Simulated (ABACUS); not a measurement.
## Band-structure run, with input and output: I

System: I (Fmmm, 1 atom in the cell).
Method: Kohn-Sham DFT of a periodic cell, LDA-PW92, GBRV ultrasoft 1.5 LDA, no spin polarisation (ABACUS 3.10.1).

The structure derives from a Materials Project entry. It belongs to a series of runs on one base structure; here: bands on the converged density.

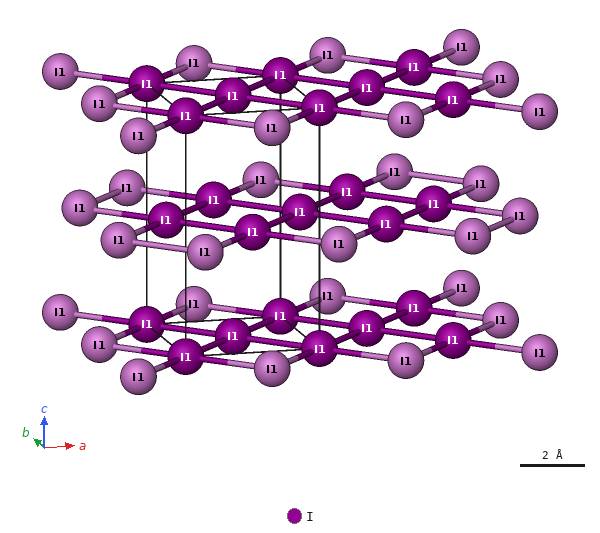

Fig. 1: The input geometry (ball-and-stick view of the cell 4 times as large as that of the calculation, set on its symmetry axes, repeated 2 × 1 × 1, seen slightly off an axis; neighbours outside the cell are drawn fainter; atoms are numbered from 1 in the order of the input).

## The input
```
INPUT_PARAMETERS
suffix              I
calculation         nscf
basis_type          pw
pseudo_dir          ./
symmetry            -1
dft_functional      LDA_X+LDA_C_PW
ecutwfc             40.0
pseudo_rcut         10
nspin               1
nbands              14
ks_solver           dav
smearing_method     fd
smearing_sigma      0.00367493
scf_thr             1e-08
scf_nmax            100
mixing_type         broyden
mixing_beta         0.7
ecutrho             320.0
init_chg            file
pw_diag_thr         1e-07
out_band            1
kpar                4
```

## File STRU
```
ATOMIC_SPECIES
I 126.9045 i_lda_v1.uspp.F.UPF

LATTICE_CONSTANT
1.8897261246

LATTICE_VECTORS
0.0000000000 2.3656004428 3.9098401324
2.1922454667 0.0000000000 3.9098401324
2.1922454667 2.3656004428 0.0000000000

ATOMIC_POSITIONS
Direct

I
0.0
1
0.0000000000 0.0000000000 0.0000000000 1 1 1
```

## File KPT
```
K_POINTS
18
Line
0.00000000 0.00000000 0.00000000 10 // G
0.50000000 0.00000000 0.50000000 10 // Y
0.50000000 0.11389424 0.61389424 10 // C
0.05041614 0.50000000 0.55041614 10 // D
0.00000000 0.50000000 0.50000000 10 // X
0.00000000 0.00000000 0.00000000 10 // G
0.50000000 0.50000000 0.00000000 10 // Z
0.94958386 0.50000000 0.44958386 10 // D1
0.86227752 0.36227752 0.50000000 10 // H
0.50000000 0.11389424 0.61389424 1 // C
0.50000000 0.88610576 0.38610576 10 // C1
0.50000000 0.50000000 0.00000000 1 // Z
0.00000000 0.50000000 0.50000000 10 // X
0.13772248 0.63772248 0.50000000 1 // H1
0.86227752 0.36227752 0.50000000 10 // H
0.50000000 0.00000000 0.50000000 1 // Y
0.50000000 0.50000000 0.50000000 10 // L
0.00000000 0.00000000 0.00000000 1 // G
```

Hardware: 4 threads of Intel Xeon (Sapphire Rapids), 16 GiB of memory available, shared host.

Launch command:
```bash
OMP_NUM_THREADS=1 mpirun -np 4 abacus > log
```

## Log
```
ABACUS v3.10.1

               Atomic-orbital Based Ab-initio Computation at UStc

 ------------------------------------------------------------------------------------

 READING GENERAL INFORMATION
                           global_out_dir = OUT.I/
                           global_in_card = INPUT
                               pseudo_dir = ./
                              orbital_dir =
                                    DSIZE = 4
                                    GSIZE = 1

 READING UNITCELL INFORMATION
                                    ntype = 1
                  lattice constant (Bohr) = 1.88973
              lattice constant (Angstrom) = 1

 READING ATOM TYPE 1
                               atom label = I
                      L=0, number of zeta = 1
                      L=1, number of zeta = 1
                      L=2, number of zeta = 1
             number of atom for this type = 1

                        TOTAL ATOM NUMBER = 1
DIRECT COORDINATES
    atom                   x                   y                   z     mag                  vx                  vy                  vz
taud_I1            0.0000000000        0.0000000000        0.0000000000  0.0000        0.0000000000        0.0000000000        0.0000000000

                          Volume (Bohr^3) = 273.663
                             Volume (A^3) = 40.5526

 Lattice vectors: (Cartesian coordinate: in unit of a_0)
                   +0             +2.3656            +3.90984
             +2.19225                  +0            +3.90984
             +2.19225             +2.3656                  +0
 Reciprocal vectors: (Cartesian coordinate: in unit of 2 pi/a_0)
            -0.228077           +0.211363           +0.127882
            +0.228077           -0.211363           +0.127882
            +0.228077           +0.211363           -0.127882
 The esolver type has been set to : ksdft_pw

                PAO radial cut off (Bohr) = 10

 Read in pseudopotential file is i_lda_v1.uspp.F.UPF
                     pseudopotential type = US
          exchange-correlation functional = PZ
                 nonlocal core correction = 1
                        valence electrons = 7
                                     lmax = 2
                           number of zeta = 2
                     number of projectors = 6
                           L of projector = 0
                           L of projector = 0
                           L of projector = 1
                           L of projector = 1
                           L of projector = 2
                           L of projector = 2
 XC functional updated to : LDA_X+LDA_C_PW
          exchange-correlation functional = LDA_X+LDA_C_PW
     initial pseudo atomic orbital number = 4

 SETUP THE ELECTRONS NUMBER
             electron number of element I = 7
       total electron number of element I = 7
            AUTOSET number of electrons:  = 7
                           occupied bands = 4
                                   NBANDS = 14
                                   NLOCAL = 9

 SETUP THE PLANE WAVE BASIS
 energy cutoff for charge/potential (unit:Ry) = 160
            fft grid for charge/potential = [ 36, 36, 25 ]
                        fft grid division = [ 1, 1, 1 ]
        big fft grid for charge/potential = [ 50, 50, 36 ]
                                     nbxx = 90000
                                     nrxx = 32400

 SETUP PLANE WAVES FOR CHARGE/POTENTIAL
                    number of plane waves = 9325
                         number of sticks = 619

 PARALLEL PW FOR CHARGE/POTENTIAL
     PROC   COLUMNS(POT)             PW
        1            619           9325
 --------------- sum -------------------
        1            619           9325
                            number of |g| = 1304
                                  max |g| = 14.4637
                                  min |g| = 0

 energy cutoff for dense charge/potential (unit:Ry) = 320
      fft grid for dense charge/potential = [ 50, 50, 36 ]
                                     nrxx = 90000

 SETUP PLANE WAVES FOR dense CHARGE/POTENTIAL
                    number of plane waves = 26481
                         number of sticks = 1243

 PARALLEL PW FOR dense CHARGE/POTENTIAL
     PROC   COLUMNS(POT)             PW
        1           1243          26481
 --------------- sum -------------------
        1           1243          26481
                            number of |g| = 3582
                                  max |g| = 28.9454
                                  min |g| = 0

----------- Double Check Mixing Parameters Begin ------------
mixing_type: broyden
mixing_beta: 0.7
mixing_gg0: 1
mixing_gg0_min: 0.1
mixing_ndim: 8
----------- Double Check Mixing Parameters End ------------

 SETUP K-POINTS
                                    nspin = 1
                                   nkstot = 135
K-POINTS DIRECT COORDINATES
 KPOINTS    DIRECT_X    DIRECT_Y    DIRECT_Z  WEIGHT
       1  0.00000000  0.00000000  0.00000000  1.0000
       2  0.05000000  0.00000000  0.05000000  1.0000
       3  0.10000000  0.00000000  0.10000000  1.0000
       4  0.15000000  0.00000000  0.15000000  1.0000
       5  0.20000000  0.00000000  0.20000000  1.0000
       6  0.25000000  0.00000000  0.25000000  1.0000
       7  0.30000000  0.00000000  0.30000000  1.0000
       8  0.35000000  0.00000000  0.35000000  1.0000
       9  0.40000000  0.00000000  0.40000000  1.0000
      10  0.45000000  0.00000000  0.45000000  1.0000
      11  0.50000000  0.00000000  0.50000000  1.0000
      12  0.50000000  0.01138942  0.51138942  1.0000
      13  0.50000000  0.02277885  0.52277885  1.0000
      14  0.50000000  0.03416827  0.53416827  1.0000
      15  0.50000000  0.04555770  0.54555770  1.0000
      16  0.50000000  0.05694712  0.55694712  1.0000
      17  0.50000000  0.06833654  0.56833654  1.0000
      18  0.50000000  0.07972597  0.57972597  1.0000
      19  0.50000000  0.09111539  0.59111539  1.0000
      20  0.50000000  0.10250482  0.60250482  1.0000
      21  0.50000000  0.11389424  0.61389424  1.0000
      22  0.45504161  0.15250482  0.60754643  1.0000
      23  0.41008323  0.19111539  0.60119862  1.0000
      24  0.36512484  0.22972597  0.59485081  1.0000
      25  0.32016646  0.26833654  0.58850300  1.0000
      26  0.27520807  0.30694712  0.58215519  1.0000
      27  0.23024968  0.34555770  0.57580738  1.0000
      28  0.18529130  0.38416827  0.56945957  1.0000
      29  0.14033291  0.42277885  0.56311176  1.0000
      30  0.09537453  0.46138942  0.55676395  1.0000
[... 105 further k points ...]

           k-point number in this process = 34
       minimum distributed K point number = 33

[... K-POINTS CARTESIAN COORDINATES: 34 rows ...]

[... K-POINTS DIRECT COORDINATES: 34 rows ...]

 SETUP PLANE WAVES FOR WAVE FUNCTIONS
     energy cutoff for wavefunc (unit:Ry) = 40
              fft grid for wave functions = [ 36, 36, 25 ]
                    number of plane waves = 1639
                         number of sticks = 191

 PARALLEL PW FOR WAVE FUNCTIONS
     PROC   COLUMNS(POT)             PW
        1            191           1639
 --------------- sum -------------------
        1            191           1639

 SETUP NONLOCAL PSEUDOPOTENTIALS IN PLANE WAVE BASIS
 I non-local projectors:
 projector 1 L=0
 projector 2 L=0
 projector 3 L=1
 projector 4 L=1
 projector 5 L=2
 projector 6 L=2
      TOTAL NUMBER OF NONLOCAL PROJECTORS = 18

 Init Non-Local PseudoPotential table :
 Init Non-Local-Pseudopotential done.

                                     npwx = 1189

 Make real space PAO into reciprocal space.
       max mesh points in Pseudopotential = 771
     dq(describe PAO in reciprocal space) = 0.01
                                    max q = 763

 number of pseudo atomic orbitals for I is 2
WARNING: norm of atomic wavefunction # 2 of atomic type I is 0.999991, renormalized

 -------------------------------------------
 NONSELF-CONSISTENT
 -------------------------------------------
                                 init_chg = file
 try to read charge from file
 Read in the charge density: OUT.I//I-CHARGE-DENSITY.restart

 PW ALGORITHM --------------- ION=   1  ELEC=   1--------------------------------
 k(1/135) Iter steps (avg)=15 threshold=1e-07
 k(2/135) Iter steps (avg)=17 threshold=1e-07
 k(3/135) Iter steps (avg)=24 threshold=1e-07
 k(4/135) Iter steps (avg)=24 threshold=1e-07
 k(5/135) Iter steps (avg)=23 threshold=1e-07
 k(6/135) Iter steps (avg)=19 threshold=1e-07
 k(7/135) Iter steps (avg)=44 threshold=1e-07
 k(8/135) Iter steps (avg)=20 threshold=1e-07
 k(9/135) Iter steps (avg)=20 threshold=1e-07
 k(10/135) Iter steps (avg)=19 threshold=1e-07
 k(11/135) Iter steps (avg)=30 threshold=1e-07
 k(12/135) Iter steps (avg)=23 threshold=1e-07
 k(13/135) Iter steps (avg)=24 threshold=1e-07
 k(14/135) Iter steps (avg)=24 threshold=1e-07
 k(15/135) Iter steps (avg)=21 threshold=1e-07
 k(16/135) Iter steps (avg)=19 threshold=1e-07
 k(17/135) Iter steps (avg)=20 threshold=1e-07
 k(18/135) Iter steps (avg)=18 threshold=1e-07
 k(19/135) Iter steps (avg)=18 threshold=1e-07
 k(20/135) Iter steps (avg)=18 threshold=1e-07
 k(21/135) Iter steps (avg)=19 threshold=1e-07
 k(22/135) Iter steps (avg)=18 threshold=1e-07
 k(23/135) Iter steps (avg)=17 threshold=1e-07
 k(24/135) Iter steps (avg)=17 threshold=1e-07
 k(25/135) Iter steps (avg)=19 threshold=1e-07
 k(26/135) Iter steps (avg)=21 threshold=1e-07
 k(27/135) Iter steps (avg)=26 threshold=1e-07
 k(28/135) Iter steps (avg)=22 threshold=1e-07
 k(29/135) Iter steps (avg)=23 threshold=1e-07
 k(30/135) Iter steps (avg)=19 threshold=1e-07
 k(31/135) Iter steps (avg)=22 threshold=1e-07
 k(32/135) Iter steps (avg)=22 threshold=1e-07
 k(33/135) Iter steps (avg)=22 threshold=1e-07
 k(34/135) Iter steps (avg)=24 threshold=1e-07
[... levels at 34 k points of this process ...]

 Density error is 0.00000000000
                          Error Threshold = 1.00000000000e-07
----------------------------------------------------------
     Energy           Rydberg                 eV
----------------------------------------------------------
 E_KohnSham     -64.7193265622       -880.5516119685
 E_KS(sigma->0) -64.7189854080       -880.5469703277
 E_Harris       -64.7193265622       -880.5516119685
 E_band         -0.9362341348        -12.7381188959
 E_one_elec     1.4761990128         20.0847179555
 E_Hartree      2.4049832008         32.7214751251
 E_xc           -47.3967635968       -644.8660516748
 E_Ewald        -21.2030628706       -288.4824700928
 E_entropy(-TS) -0.0006823084        -0.0092832815
 E_descf        0.0000000000         0.0000000000
 E_exx          0.0000000000         0.0000000000
 E_Fermi        0.2298385371         3.1271137247
----------------------------------------------------------

 charge density convergence is achieved
 final etot is -880.55161197 eV
 EFERMI = 3.1271137247 eV

 STATE ENERGY(eV) AND OCCUPATIONS    NSPIN == 1
 1/34 kpoint (Cartesian) = 0.0000 0.0000 0.0000 (1159 pws)
       1       -10.3551      0.0148148
       2        1.69296      0.0148148
       3        4.34651    3.79458e-13
       4        4.63248    1.24532e-15
       5        7.86691    1.00309e-43
       6        11.2376    5.29514e-73
       7        11.7589    1.57026e-77
       8        15.8740        0.00000
       9        15.8749        0.00000
      10        16.1886        0.00000
      11        16.8339        0.00000
      12        21.1451        0.00000
      13        21.8531        0.00000
      14        24.6377        0.00000

 2/34 kpoint (Cartesian) = 0.0000 0.021136 0.0000 (1175 pws)
       1       -10.3072      0.0148148
       2        1.72860      0.0148148
       3        4.14469    2.14834e-11
       4        4.39654    1.39507e-13
       5        7.96642    1.37077e-44
       6        11.5554    9.19997e-76
       7        12.0522    4.45214e-80
       8        14.8747        0.00000
       9        15.0873        0.00000
      10        17.3359        0.00000
      11        17.7405        0.00000
      12        19.3482        0.00000
      13        23.5917        0.00000
      14        24.7153        0.00000

 3/34 kpoint (Cartesian) = 0.0000 0.042273 0.0000 (1169 pws)
       1       -10.1647      0.0148148
       2        1.83257      0.0148148
       3        3.63322    5.95295e-07
       4        3.80981    1.74142e-08
       5        8.21769    9.00453e-47
       6        12.4144    3.17878e-83
       7        12.8259    8.47302e-87
       8        13.8909        0.00000
       9        14.0758        0.00000
      10        17.3638        0.00000
      11        18.7623        0.00000
      12        19.1105        0.00000
      13        24.9467        0.00000
      14        25.2195        0.00000

 4/34 kpoint (Cartesian) = 0.0000 0.063409 0.0000 (1169 pws)
       1       -9.93267      0.0148148
       2        1.99597      0.0148148
       3        2.98009      0.0140713
       4        3.06530      0.0114802
       5        8.56787    8.18231e-50
       6        13.0758    5.71768e-89
       7        13.1587        0.00000
       8        13.6455        0.00000
       9        13.6594        0.00000
      10        15.8291        0.00000
      11        20.3192        0.00000
      12        20.6215        0.00000
      13        24.0822        0.00000
      14        25.3275        0.00000

 5/34 kpoint (Cartesian) = 0.0000 0.084545 0.0000 (1161 pws)
       1       -9.62011      0.0148148
       2        2.20370      0.0148148
       3        2.28279      0.0148148
       4        2.30653      0.0148148
       5        8.99363    1.63966e-53
       6        12.3576    9.90187e-83
       7        12.4487    1.60098e-83
       8        13.0771    5.57596e-89
       9        15.1251        0.00000
      10        16.1458        0.00000
      11        21.9905        0.00000
      12        22.2298        0.00000
      13        22.2456        0.00000
      14        24.3091        0.00000

 6/34 kpoint (Cartesian) = 0.0000 0.10568 0.0000 (1179 pws)
       1       -9.24176      0.0148148
       2        1.52168      0.0148148
       3        1.68036      0.0148148
       4        2.43482      0.0148148
       5        9.42528    2.92095e-57
       6        11.6774    8.00849e-77
       7        11.8182    4.80036e-78
       8        12.0297    6.97804e-80
       9        16.7812        0.00000
      10        17.5494        0.00000
      11        20.4555        0.00000
      12        22.7601        0.00000
      13        23.7489        0.00000
      14        23.9658        0.00000

[... levels at 28 further k points ...]

 --------------------------------------------
 !FINAL_ETOT_IS -880.5516119684885 eV
 --------------------------------------------

 Output bands in file: OUT.I/BANDS_1.dat
```

## Standard output
```
ABACUS v3.10.1

               Atomic-orbital Based Ab-initio Computation at UStc

 dft_functional readin is: LDA_X+LDA_C_PW
 dft_functional in pseudopot file is: PZ
 Please make sure this is what you need
 UNIFORM GRID DIM        : 36 * 36 * 25
 UNIFORM GRID DIM(BIG)   : 50 * 50 * 36
 UNIFORM GRID DIM(DENSE) : 50 * 50 * 36
func,idLDA_X 1
func,idLDA_C_PW 12
 ---------------------------------------------------------
 ---------------------------------------------------------
 SPIN    KPOINTS         PROCESSORS  THREADS
 1       135             4           4
 ---------------------------------------------------------
 Use plane wave basis
 ---------------------------------------------------------
 ELEMENT NATOM       XC
 I       1
 ---------------------------------------------------------
 Initial plane wave basis and FFT box
 ---------------------------------------------------------
 -------------------------------------------
 NONSELF-CONSISTENT :
 -------------------------------------------
 START CHARGE      : file
 ITER       ETOT/eV          EDIFF/eV         DRHO     TIME/s
 DA1     -8.80551612e+02   0.00000000e+00   0.0000e+00   6.12
```

## Summary

```tsv
quantity	value
outcome	converged
space group (tolerance 0.01 Å)	Fmmm (69)
electrons treated	7
Fermi energy of the self-consistent step	3.477 eV
wall time	8.1 s (CPU time 31 s)
peak memory	0.6 GiB
```

## Remarks

The cell holds an odd number of electrons but the run has no spin polarisation, so it comes out as a metal.
